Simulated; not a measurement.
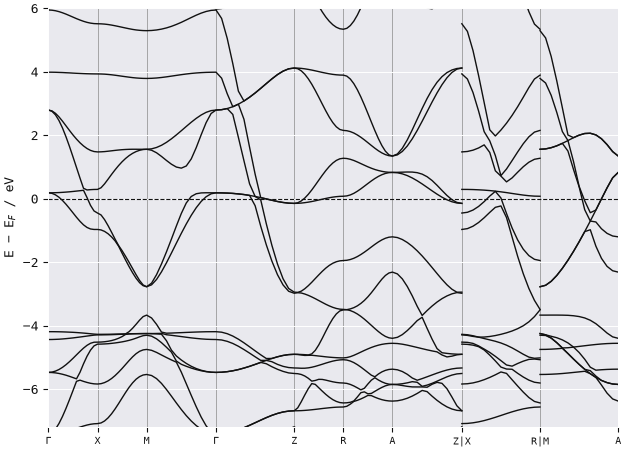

Band structure. Energies are counted from the Fermi level.

### Which Bravais lattice do the labels of the path belong to?

A primitive tetragonal lattice: the path Γ–X–M–Γ–Z–R–A–Z|X–R|M–A runs through the special points of its Brillouin zone.

Structure: SbAsF₂, space group P4/mmm (No. 123), 4 atoms in the cell.

Method: DFT PBE, scalar-relativistic, plane waves, PAW, no spin polarisation, 10×10×16 k mesh, 420 eV cutoff.

### Metal, semiconductor or insulator?

A metal: 4 bands cross the Fermi level along this path.

### Which levels at A lie nearest to the Fermi level?

At A the nearest levels lie 1.20 eV below and 0.83 eV above the Fermi level.

The structure is an invented one, so it need not be a known or stable phase.

Cost: the PBE single point behind this (4 atoms in its input) took 69 s on one thread of Arm Neoverse V2, with a peak memory of 0.69 GiB. The host was shared with other jobs. The program was a development build.
